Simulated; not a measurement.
# LuBi: how the functional changes the phonons

LuBi, cubic, space group Fm3̄m (No. 225). Each set was computed at the lattice constants that its functional gives at zero pressure. All runs share their settings: phonons from force constants that density-functional perturbation theory gave on 4 × 4 × 4 wavevectors.

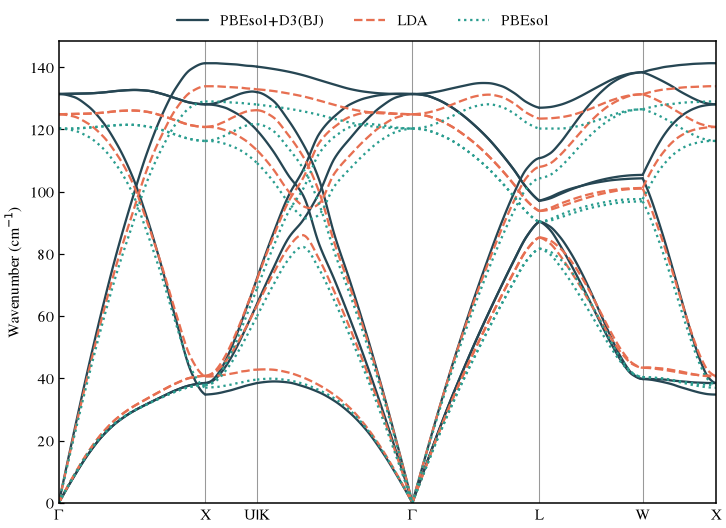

```
   functional  lattice constants  highest frequency on the path
PBEsol+D3(BJ)        a = 6.041 Å                       141 cm⁻¹
          LDA        a = 6.061 Å                       134 cm⁻¹
       PBEsol        a = 6.132 Å                       129 cm⁻¹
```

The larger the cell, the lower the top of the spectrum: from PBEsol+D3(BJ) to PBEsol the volume grows by 4.6 % and the highest frequency falls by 8.7 %. At X the lowest branch lies at 34.8 cm⁻¹ (PBEsol+D3(BJ)), 40.6 cm⁻¹ (LDA) and 37.0 cm⁻¹ (PBEsol).

The run says nothing on whether this crystal structure is the stable one.

Measured cost of the runs behind these results (DFPT phonons, LuBi, 2 atoms, k-mesh 16×16×16, cutoff 420 eV, q-mesh 4×4×4), on shared hosts:

| level | hardware | wall time |
| --- | --- | --- |
| PBEsol+D3(BJ) | 4 threads of Intel Xeon at 2.50GHz (Skylake/Cascade Lake) | 1.5 h |
| LDA | 4 threads of AMD EPYC (Zen 3) | 79 min |
| PBEsol | 8 threads of Arm Neoverse V2 | 11 min |
